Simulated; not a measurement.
# TiO₂: electron bands

Rutile (TiO₂), tetragonal, space group P4₂/mnm (No. 136), with a = 4.592 Å and c = 2.957 Å. These bands were taken from a PBE calculation with spin–orbit coupling by the program (a plane-wave cutoff of 420 eV and 6 × 6 × 10 k-points). Dots are the computed points. Zero is the top of the valence band.

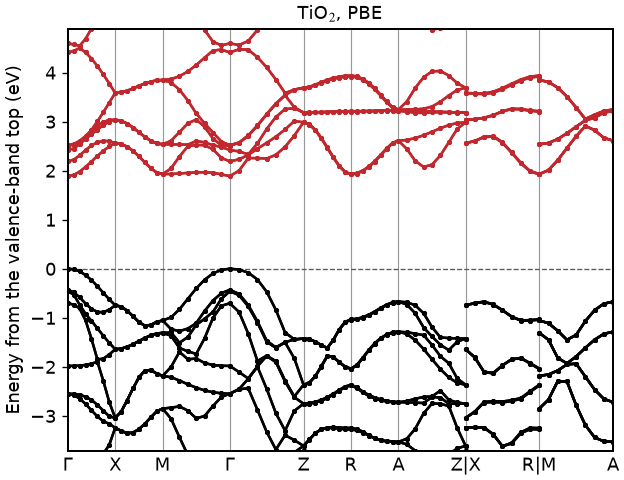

Both band edges lie at Γ on this path. The smallest gap on the path, 1.89 eV, is a vertical one to within 0.01 eV. PBE as a rule gives too small a gap, so the measured one is probably larger.

| point | highest filled (eV) | lowest empty (eV) | difference (eV) |
| --- | --- | --- | --- |
| Γ | 0.00 | 1.89 | 1.89 |
| X | −0.75 | 2.56 | 3.31 |
| M | −1.06 | 1.93 | 2.98 |
| Z | −1.42 | 2.99 | 4.41 |
| R | −1.03 | 1.92 | 2.95 |
| A | −0.67 | 2.61 | 3.28 |

Measured cost of the runs behind these results (PBE, spin-orbit, TiO2, 6 atoms, k-mesh 6×6×10, cutoff 420 eV), all on 4 threads of Arm Neoverse V1, shared host:

| run | dense mesh | wall time |
| --- | --- | --- |
| SCF | – | 13 s |
| SCF, dense-mesh levels and bands, from a saved state | 10×10×14 | 73 s |
